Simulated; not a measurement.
# MoSe₂: zone-centre modes as displacements

MoSe₂, hexagonal, space group P6₃/mmc (No. 194). Drawn are three of the zone-centre modes. The arrows give direction and relative size of each atom's displacement. Modes computed with LDA by linear response (a plane-wave cutoff of 420 eV and 9 × 9 × 2 k-points), at the computed lattice constants.

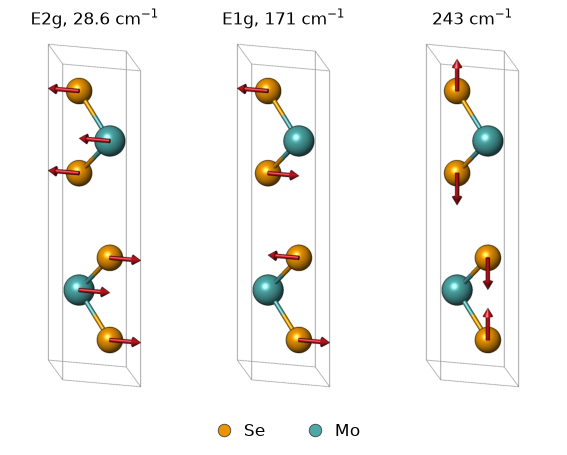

The E2g mode at 28.6 cm⁻¹ is twofold, so the motion can also point elsewhere; in it Se has 62 % of the kinetic energy. The E1g mode at 171 cm⁻¹ is twofold, so the motion can also point elsewhere; in it the Mo atoms stay at rest and the Se atoms move. The mode at 243 cm⁻¹: only Se atoms move.

The run (DFPT phonons and Raman tensors, LDA, MoSe2, 6 atoms, k-mesh 9×9×2, cutoff 420 eV) took 12 min on 8 threads of Arm Neoverse V1, shared host.
